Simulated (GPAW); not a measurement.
# Mo L₃ ELNES/XANES of Mo on a W site in NaWO3 from DFT, part 2 of 3

Aim: near-edge spectra at the defect, next to it and farther off in Mo on a W site in NaWO3.

GPAW 26.7.0; X-ray absorption from dipole matrix elements to empty bands, plane-wave PAW PBE.

So far. Step 3 (Ground state of the crystal): The mesh shows no gap, so the system is treated as a metal and the core electron is put at the Fermi level (neutral cell).

The database entry behind the starting cell is an old determination (1949), so it need not match the best structure at ambient conditions.

## (5) Spectrum with XCH, Mo atom 1

The holes are 6.7 Å apart. In GPAW the data set carries the hole's charge, so charge=0 means a charged cell and charge=-1 a neutral one. The excited electron is kept in the cell, where it fills the lowest empty states and screens the hole. After the field has converged, empty bands are computed with the density fixed and the dipole matrix elements are summed.

The absorber has 6 O at 1.94 Å (octahedral; the defect atom itself).

xas.py reads:

```python
import numpy as np
from ase import Atoms
from ase.parallel import parprint, paropen
from gpaw import GPAW, PW, FermiDirac, Mixer, MixerDif, setup_paths
from gpaw.test import gen
setup_paths.insert(0, '.')
gen('Mo', name='fch2p', xcname='PBE', corehole=(2, 1, 1), write_xml=True)
from gpaw.mpi import world
world.barrier()

atoms = Atoms('MoW3Na4O12',
    cell=[[3.86, 3.86, 3.86],
     [-3.86, 3.86, -3.86],
     [-3.86, -3.86, 3.86]],
    scaled_positions=[[0.4993671, 0.0003904, 0.0005692],
     [0.4993223, 0.5002997, 0.5005266],
     [0.9992551, 0.0000497, 0.5002236],
     [0.9993181, 0.5000491, 0.0002736],
     [0.9999234, 0.0000371, 0.0000601],
     [0.0001416, 0.5003444, 0.5003345],
     [0.4998259, 0.0000075, 0.5001324],
     [0.4998827, 0.5001611, 0.0000967],
     [0.2473346, 0.7482451, 0.0000521],
     [0.249563, 0.2508437, 0.5014297],
     [0.7490649, 0.7494835, 0.4995104],
     [0.7513438, 0.252757, 0.0015375],
     [0.4987117, 0.251645, 0.2523872],
     [0.4997485, 0.7491142, 0.7484507],
     [0.9993596, 0.250003, 0.7504841],
     [0.9996108, 0.7505058, 0.2502323],
     [0.2473698, 0.0000963, 0.7486124],
     [0.2499105, 0.5005908, 0.2501288],
     [0.7507988, 0.9999591, 0.2521288],
     [0.7489067, 0.4999654, 0.7505707]],
    pbc=True)
atoms.calc = calc = GPAW(legacy_gpaw=True, mode=PW(450, force_complex_dtype=True), xc='PBE', setups={0: 'fch2p'},
    kpts={'size': (3, 3, 3), 'gamma': True}, occupations=FermiDirac(0.1),
    charge=-1, mixer=Mixer(0.1, 5, 50), maxiter=150,
    convergence={'density': 0.0001, 'eigenstates': 1e-6}, txt='scf.txt')
energy = atoms.get_potential_energy() + calc.get_reference_energy()
ef = calc.get_fermi_level()
out = dict(energy=energy, fermi=ef, forces=atoms.get_forces().tolist())
parprint(f'all-electron energy {energy:.4f} eV, Fermi level {ef:.4f} eV')
ev = np.array([[calc.get_eigenvalues(k, s) for k in range(len(calc.get_ibz_k_points()))] for s in range(calc.get_number_of_spins())])
out['homo'], out['lumo'], out['counts'] = ev[ev < ef].max(), ev[ev > ef].min(), sorted(set((ev < ef).sum((0, 2)).tolist()))
out['filled'] = (ev[:, 0] < ef).sum(1).tolist()

from ase.units import Ha
from gpaw.xas import dipole_matrix_elements
nb = int(calc.get_number_of_electrons() / 2) + 129
top, nb = nb, nb + 8 + nb // 12
nscf = calc.fixed_density(kpts={'size': (4, 4, 4), 'gamma': True}, nbands=nb,
    convergence={'bands': top, 'eigenstates': 5e-3}, maxiter=60, txt='nscf.txt')
cell = atoms.cell.array
ops = [cell.T @ U.T @ np.linalg.inv(cell.T) for U in nscf.wfs.kd.symmetry.op_scc]
E = np.arange(-6, 28, 0.1)
fwhm = np.interp(E, [4, 25], [1.78, 3.5])
Y, X, zero, highest = 0, 0, 1e9, 1e9
for spin in range(nscf.get_number_of_spins()):
    wfs = nscf.wfs
    mine = wfs.bd.get_slice()  # this rank's bands
    A = dipole_matrix_elements(wfs.setups[0])
    eps = np.zeros((wfs.kd.nibzkpts, nb))
    d = np.zeros((3, A.shape[1], wfs.kd.nibzkpts, nb), complex)
    for kpt in wfs.kpt_u:
        if kpt.s == spin and 0 in kpt.P_ani:
            eps[kpt.k, mine] = kpt.eps_n * Ha
            d[:, :, kpt.k, mine] = (kpt.weight * wfs.nspins / 2) ** 0.5 * np.inner(A, kpt.P_ani[0])
    world.sum(eps)
    world.sum(d)
    T = np.einsum('amkn,bmkn->abkn', d, d.conj()).real
    T = sum(np.einsum('ai,ijkn,bj->abkn', R, T, R) for R in ops) / len(ops)
    empty = eps > ef
    zero, highest = min(zero, eps[empty].min()), min(highest, eps[:, top - 1].min())
    lines = [(eps, T, empty)] if spin == 0 else lines + [(eps, T, empty)]
for eps, T, empty in lines:
    f = np.einsum('aakn->akn', T).reshape(3, -1)
    x = eps.ravel() - zero
    w = np.interp(x, E, fwhm) / 2.35482
    g = np.exp(-0.5 * ((E[:, None] - x) / w) ** 2) / (w * (2 * np.pi) ** 0.5)
    Y = Y + (f * empty.ravel()) @ g.T
    X = X + (f * ~empty.ravel()) @ g.T
out.update(E=E.round(2).tolist(), xas=Y.tolist(), xes=X.tolist(), zero=zero, valid=highest - zero, nk=len(eps), nb=nb)
for i in range(0, len(E), 10):
    parprint(f'{E[i]:7.2f}', *(f'{v:10.3e}' for v in Y[:, i]))
import json
with paropen('out.json', 'w') as f:
    json.dump(out, f)
```

Command:

```bash
OMP_NUM_THREADS=1 mpirun -n 4 gpaw python xas.py
```

Numbers of over 12 decimals in the logs are rounded to 6 here.

The program printed:

```text
Input parameters:
  charge: -1
  convergence: {density: 0.0001,
                eigenstates: 1e-06}
  kpts: {gamma: True,
         size: (3, 3, 3)}
  maxiter: 150
  mixer: {backend: pulay,
          beta: 0.1,
          method: separate,
          nmaxold: 5,
          weight: 50}
  mode: {ecut: 450.000000,
         force_complex_dtype: True,
         name: pw}
  occupations: {fixmagmom: False,
                name: fermi-dirac,
                width: 0.1}
  setups: {0: fch2p}
  xc: PBE

Initialize ...

[... PAW data sets ...]

Reference energy: -1466059.050810  # eV

Spin-paired calculation

[... convergence settings ...]
Symmetries present (total): 1
  [... symmetry matrices ...]

27 k-points: 3 x 3 x 3 Monkhorst-Pack grid
14 k-points in the irreducible part of the Brillouin zone
       k-points in crystal coordinates                weights
   0:     0.00000000    0.00000000    0.00000000          1/27
   1:     0.00000000    0.00000000    0.33333333          2/27
   2:     0.00000000    0.33333333   -0.33333333          2/27
   3:     0.00000000    0.33333333    0.00000000          2/27
   4:     0.00000000    0.33333333    0.33333333          2/27
   5:     0.33333333   -0.33333333   -0.33333333          2/27
   6:     0.33333333   -0.33333333    0.00000000          2/27
   7:     0.33333333   -0.33333333    0.33333333          2/27
   8:     0.33333333    0.00000000   -0.33333333          2/27
   9:     0.33333333    0.00000000    0.00000000          2/27
          ...
  13:     0.33333333    0.33333333    0.33333333          2/27

Wave functions: Plane wave expansion
  Cutoff energy: 450.000 eV
  Number of coefficients (min, max): 4962, 5017
  Pulay-stress correction: 0.000000 eV/Ang^3 (de/decut=0.000000)
  Using FFTW library
  Wavefunction extrapolation:
    Improved wavefunction reuse through dual PAW basis

Occupation numbers: Fermi-Dirac:
  width: 0.1000  # eV

Eigensolver
   Davidson(niter=2)

Densities:
  Coarse grid: 35*35*35 grid
  Fine grid: 70*70*70 grid
  Total Charge: 0.000000

Density mixing:
  Method: separate
  Backend: pulay
  Linear mixing parameter: 0.1
  old densities: 5
  Width of damping distribution: 1.1
  Damping of long wavelength oscillations: 50

[... Hamiltonian set-up ...]
Number of atoms: 20
Number of atomic orbitals: 128
Number of bands in calculation: 99
Number of valence electrons: 157
Bands to converge: occupied

... initialized

Initializing position-dependent things.

Density initialized from atomic densities
Creating initial wave functions:
  99 bands from LCAO basis set

                   O    W
                              Na
              O      O    W
               O  Na     O
         O       O
            O W    O    Mo
             O      Na
              O
        Na     O

Atomic positions and initial magnetic moments

Positions:
   0 Mo     1.923853    1.926867    1.928247    ( 0.0000,  0.0000,  0.0000)
   1 W     -1.935805    1.926508    1.928260    ( 0.0000,  0.0000,  0.0000)
   2 W      1.926070    1.926453    5.787796    ( 0.0000,  0.0000,  0.0000)
   3 W      1.926122    5.786501    1.928234    ( 0.0000,  0.0000,  0.0000)
   4 Na     3.859329    3.859616    3.859793    ( 0.0000,  0.0000,  0.0000)
   5 Na    -3.862074    0.000585    0.000508    ( 0.0000,  0.0000,  0.0000)
   6 Na    -0.001212   -0.001154    3.859810    ( 0.0000,  0.0000,  0.0000)
[...]
17 O     -1.933123    1.931438   -0.002129    ( 0.0000,  0.0000,  0.0000)
  18 O     -1.934976    5.784708    0.011458    ( 0.0000,  0.0000,  0.0000)
  19 O     -1.936289    1.923443    3.858116    ( 0.0000,  0.0000,  0.0000)

Unit cell:
           periodic     x           y           z      points  spacing
  1. axis:    yes    3.860000    3.860000    3.860000    35     0.1560
  2. axis:    yes   -3.860000    3.860000   -3.860000    35     0.1560
  3. axis:    yes   -3.860000   -3.860000    3.860000    35     0.1560

  Lengths:   6.685716   6.685716   6.685716
  Angles:  109.471221 109.471221 109.471221

Effective grid spacing dv^(1/3) = 0.1751

iter:   1  -173.876075
iter:   2  -159.417455   -0.80  -0.97
iter:   3  -153.840428   -0.51  -1.12
iter:   4  -155.469744   -1.23  -1.42
iter:   5  -153.538345   -1.90  -1.35
iter:   6  -153.874932   -1.50  -1.46
iter:   7  -152.362697   -2.41  -1.66
iter:   8  -151.908693   -2.26  -2.05
iter:   9  -151.875243   -3.72  -2.47
iter:  10  -151.874858c  -4.51  -2.75
iter:  11  -151.867351c  -4.35  -2.84
iter:  12  -151.867447c  -5.04  -3.06
iter:  13  -151.867305c  -5.81  -3.45
iter:  14  -151.867288c  -5.84  -3.52
iter:  15  -151.867282c  -6.98c -4.00c

Converged after 15 iterations.

Dipole moment: (0.922153, 0.767441, 0.043256) |e|*Ang

Energy contributions relative to reference atoms: (reference = -1466059.050810)

Kinetic:        +86.128623
Potential:      -95.680696
External:        +0.000000
XC:            -141.003176
Entropy (-ST):   -0.185483
Local:           -1.219291
SIC:             +0.000000
--------------------------
Free energy:   -151.960023
Extrapolated:  -151.867282

Showing only first 2 kpts
 Kpt  Band  Eigenvalues  Occupancy
  0    76      5.49513    2.00000
  0    77      5.49520    2.00000
  0    78      5.49530    2.00000
  0    79      8.29946    0.00000

  1    76      6.37034    1.99213
  1    77      6.49854    1.97191
  1    78      6.85580    1.32688
[...]
Fermi level: 6.92366

No gap
No difference between direct/indirect transitions

Forces in eV/Ang:
  0 Mo   -0.00882   -0.01879   -0.01258
  1 W     0.01206    0.00713   -0.00817
  2 W     0.00696   -0.00569    0.01110
  3 W    -0.01734    0.01671    0.00627
  4 Na   -0.00199   -0.00148    0.00119
  5 Na   -0.00539   -0.00389   -0.00325
  6 Na   -0.00263   -0.00322   -0.00491
[...]
17 O    -0.01299   -0.03360    0.00858
 18 O    -0.00182    0.01322    0.71915
 19 O     0.00741    0.01263    0.00288
Scalar-relativistic atomic PBE calculation for Mo (Molybdenum, Z=42)
Core hole in 2p state (2p occupation: 5.0)
750 radial gridpoints.
|------------------------------------------------|
|------------------------------------------------|
[... the atom generator's iteration count ...]

Energy contributions:
-------------------------
Kinetic:    +4075.438731
XC:          -119.209936
Potential:  -7909.697617
-------------------------
Total:      -3953.468822

state      eigenvalue         ekin         rmax
-----------------------------------------------
1s^2.0 :  -733.906869   924.517908        0.023
2s^2.0 :  -106.400865   190.089731        0.129
2p^5.0 :   -95.964611   182.967324        0.103
3s^2.0 :   -18.866155    51.329851        0.378
3p^6.0 :   -15.332986    47.793629        0.370
3d^10.0:    -9.551490    43.130521        0.312
4s^2.0 :    -2.900268    11.909939        0.962
4p^6.0 :    -1.916661     9.786804        1.032
4d^5.0 :    -0.527519     5.302466        1.260
5s^1.0 :    -0.410285     1.607119        2.657
5p^0.0 :    -0.250231     0.991283        3.289
-----------------------------------------------
(units: Bohr and Hartree)

Generating PAW setup
Kinetic energy of the core from tauc = 4043.606873047512
Cutoffs:
rc(s)=2.340
rc(p)=2.450
rc(d)=2.450
rc(vbar)=2.340
rc(comp)=2.270
rc(nct)=2.450

Kinetic energy of the core states: 3964.778581
Charge: 1.0
Core electrons: 27.0
Valence electrons: 14.0
Pseudo-core charge: 0.000160
Shape function alpha=1.941
Pseudo-electron charge 6.114097
state    eigenvalue         norm
--------------------------------
4s(2) :    -2.900268     0.422828
5s(1) :    -0.410285     0.981063
4p(6) :    -1.916661     0.274419
5p(0) :    -0.250231     0.975993
4d(5) :    -0.527519     0.528141
*d    :     0.472481
--------------------------------

Diagonalizing with gridspacing h=0.050

state   all-electron     PAW
-------------------------------
4s:      -2.900268    -2.900927
4p:      -1.916661    -1.917897
4d:      -0.527519    -0.529399
*f:                   -0.027809
-------------------------------
all-electron energy -1466210.9181 eV, Fermi level 6.9237 eV
[...]
25.00  5.362e-06  5.362e-06  5.362e-06
  26.00  4.500e-06  4.499e-06  4.499e-06
  27.00  3.988e-06  3.987e-06  3.987e-06
```

Elapsed: 6.2 min, on 4 MPI ranks of Arm Neoverse V1, shared host; peak memory 0.71 GiB; 25 min of CPU time.

The Mo L₃ spectrum, Mo atom 1, excited-electron core hole (neutral cell) (energy from the lowest empty level; intensity scaled to a mean of 1 over the first 20 eV):

```
E (eV)  intensity
  -2.0       0.04
  -0.5       1.59
   1.0       2.91
   2.5       3.05
   4.0       3.24
   5.5       0.78
   7.0       0.39
   8.5       0.52
  10.0       0.28
  11.5       0.15
  13.0       0.25
  14.5       0.34
  16.0       0.38
  17.5       0.35
  19.0       0.30
  20.5       0.30
  22.0       0.34
  23.5       0.38
  25.0       0.34
  26.5       0.26
```

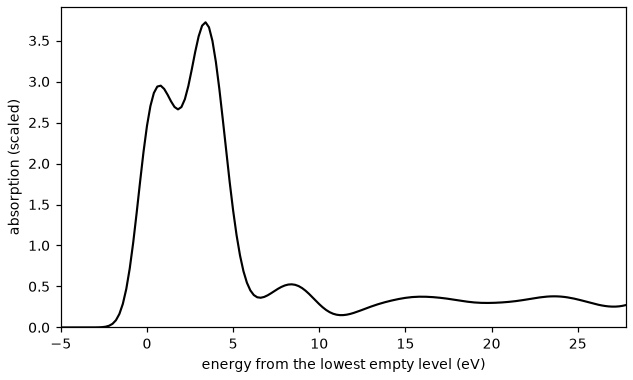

The Mo L₃ edge, Mo atom 1, excited-electron core hole (neutral cell): main maxima at 0.8, 3.4 and 8.4 eV.

Main maxima below 27 eV (height): 0.8 eV (2.95), 3.4 eV (3.72), 8.4 eV (0.53), 16.0 eV (0.38) and 23.6 eV (0.38). At an L edge the dipole rule selects empty d (and weakly s) states on the absorber, and the strong line at the onset measures the empty part of its d band.

The energy difference (zero at 2548 eV) isn't read as a photon energy: for so heavy an absorber the terms left out (core spin–orbit splitting, the hole's spin, the functional's error) amount to tens of eV or more.

## (6) Reference energy of the cell

The absorbing element, whose data set is made anew, changes for the next run, so it gets a reference energy of its own.

scf.py reads:

```python
import numpy as np
from ase import Atoms
from ase.parallel import parprint, paropen
from gpaw import GPAW, PW, FermiDirac, Mixer, MixerDif, setup_paths
from gpaw.test import gen
setup_paths.insert(0, '.')
gen('O', name='nch1s', xcname='PBE', corehole=(1, 0, 0), write_xml=True)
from gpaw.mpi import world
world.barrier()

atoms = Atoms('MoW3Na4O12',
    cell=[[3.86, 3.86, 3.86],
     [-3.86, 3.86, -3.86],
     [-3.86, -3.86, 3.86]],
    scaled_positions=[[0.4993671, 0.0003904, 0.0005692],
     [0.4993223, 0.5002997, 0.5005266],
     [0.9992551, 0.0000497, 0.5002236],
     [0.9993181, 0.5000491, 0.0002736],
     [0.9999234, 0.0000371, 0.0000601],
     [0.0001416, 0.5003444, 0.5003345],
     [0.4998259, 0.0000075, 0.5001324],
     [0.4998827, 0.5001611, 0.0000967],
     [0.2473346, 0.7482451, 0.0000521],
     [0.249563, 0.2508437, 0.5014297],
     [0.7490649, 0.7494835, 0.4995104],
     [0.7513438, 0.252757, 0.0015375],
     [0.4987117, 0.251645, 0.2523872],
     [0.4997485, 0.7491142, 0.7484507],
     [0.9993596, 0.250003, 0.7504841],
     [0.9996108, 0.7505058, 0.2502323],
     [0.2473698, 0.0000963, 0.7486124],
     [0.2499105, 0.5005908, 0.2501288],
     [0.7507988, 0.9999591, 0.2521288],
     [0.7489067, 0.4999654, 0.7505707]],
    pbc=True)
atoms.calc = calc = GPAW(legacy_gpaw=True, mode=PW(450, force_complex_dtype=True), xc='PBE', setups={13: 'nch1s'},
    kpts={'size': (3, 3, 3), 'gamma': True}, occupations=FermiDirac(0.1),
    charge=0, mixer=Mixer(0.1, 5, 50), maxiter=150,
    convergence={'density': 0.0001, 'eigenstates': 1e-6}, txt='scf.txt')
energy = atoms.get_potential_energy() + calc.get_reference_energy()
ef = calc.get_fermi_level()
out = dict(energy=energy, fermi=ef, forces=atoms.get_forces().tolist())
parprint(f'all-electron energy {energy:.4f} eV, Fermi level {ef:.4f} eV')
ev = np.array([[calc.get_eigenvalues(k, s) for k in range(len(calc.get_ibz_k_points()))] for s in range(calc.get_number_of_spins())])
out['homo'], out['lumo'], out['counts'] = ev[ev < ef].max(), ev[ev > ef].min(), sorted(set((ev < ef).sum((0, 2)).tolist()))
out['filled'] = (ev[:, 0] < ef).sum(1).tolist()
import json
with paropen('out.json', 'w') as f:
    json.dump(out, f)
```

Command:

```bash
OMP_NUM_THREADS=1 mpirun -n 4 gpaw python scf.py
```

The program printed:

```text
Input parameters:
  convergence: {density: 0.0001,
                eigenstates: 1e-06}
  kpts: {gamma: True,
         size: (3, 3, 3)}
  maxiter: 150
  mixer: {backend: pulay,
          beta: 0.1,
          method: separate,
          nmaxold: 5,
          weight: 50}
  mode: {ecut: 450.000000,
         force_complex_dtype: True,
         name: pw}
  occupations: {fixmagmom: False,
                name: fermi-dirac,
[...]
2s(2) :    -0.880545     1.081993
*s    :     0.119455
2p(4) :    -0.331818     0.878848
*p    :     0.668182
*d    :     0.000000
--------------------------------

Diagonalizing with gridspacing h=0.050

state   all-electron     PAW
-------------------------------
2s:      -0.880545    -0.881653
2p:      -0.331818    -0.335594
*d:                    0.049820
*f:                    0.077145
-------------------------------
all-electron energy -1468758.6637 eV, Fermi level 7.2991 eV
[key lines of the parts left out:]
Converged after 15 iterations.
Dipole moment: (0.926558, 0.767080, 0.042456) |e|*Ang
Free energy:   -144.996100
Fermi level: 7.29914
```

The job ended after 89 s (4 MPI ranks; peak memory 0.38 GiB).

Reference energy: -1468758.664 eV with the cores included.

(Continued in part 3 of 3.)

[Banner, clock and machine lines of the logs are left out without a mark of their own.]

[Logs are printed without paths, hosts, clocks, repeated set-up lines and the standing remarks that a program may print on its own settings, such as how far it seeks lower states.]

[Hosts, paths, dates, database ids (printed as entryN), source tags and the programs' standing remarks are cut or masked in the printed files.]

[Lists of maxima count a maximum above −3 eV only where it reaches 4 % of the highest in the window and stands out from its surroundings by 2 % of it (1.5 % where it reaches 55 %); shoulders and weaker maxima are passed over, and of the rest the first, up to two pre-edge ones and the few strongest are named.]
